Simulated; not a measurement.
# CdPt: the cost of one run

Computed with an electronic-structure code (DFT PBEsol, frozen-core PAW, scalar-relativistic unless said, unless a step's input says otherwise).

2 further runs of the same task are left out: 2 that didn't finish. Runs told in other sessions of the task aren't counted.

### Step 1. The system as given

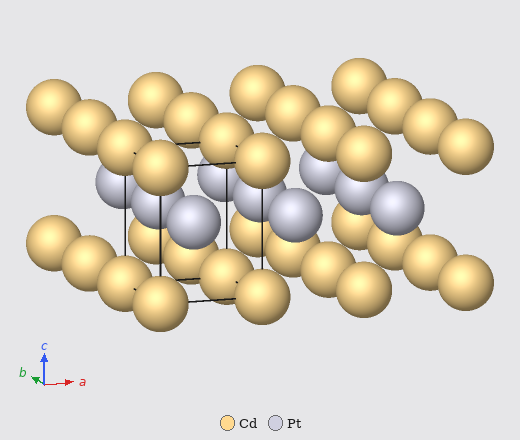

The starting structure, seen slightly off an axis (cadmium orange, platinum light grey). 3×3×1 cells are drawn. Atoms on the faces are drawn again on the opposite ones.

Coordinates:

```cif
data_structure
_symmetry_space_group_name_H-M 'P4/mmm'
_symmetry_Int_Tables_number 123
_cell_length_a 2.9855
_cell_length_b 2.9855
_cell_length_c 3.8461
_cell_angle_alpha 90.000
_cell_angle_beta 90.000
_cell_angle_gamma 90.000
_cell_volume 34.28
loop_
_atom_site_label
_atom_site_type_symbol
_atom_site_symmetry_multiplicity
_atom_site_Wyckoff_symbol
_atom_site_fract_x
_atom_site_fract_y
_atom_site_fract_z
_atom_site_occupancy
Cd1 Cd 1 a 0.00000 0.00000 0.00000 1
Pt1 Pt 1 d 0.50000 0.50000 0.50000 1
```

Cartesian axes are those of the input's lattice vectors. The structure goes back to a database entry.

### Step 2. Cell and atoms relaxed, PAW

File input.yaml:

```yaml
crystal:
  lattice:
    - [2.9854558338, 0.0, 0.0]
    - [0.0, 2.9854558338, 0.0]
    - [0.0, 0.0, 3.84605277]
  atoms:
    - { symbol: Cd, position: [0.0, 0.0, 0.0] }
    - { symbol: Pt, position: [0.5, 0.5, 0.5] }
kpoints:
  mp_grid: { grid: [14, 14, 10] }
scf:
  occupations: { method: fermi_dirac, width: 0.05 }
hamiltonian:
  xc: pbesol
  pseudopotentials: { kind: paw }
relax:
  f_tol: 0.002
  max_steps: 80
  cell: {}
output:
  forces: true
  stress: true
```

On the command line:

```bash
$ dft run input.yaml --threads 1 --pin off --max-ram 3072MiB --backend cpu --events-out ev --progress --plain --runs-dir out
```

What time and memory should one allow on 1 thread of Arm Neoverse V2, shared host?

About 44 s, with a peak of 0.42 GiB.
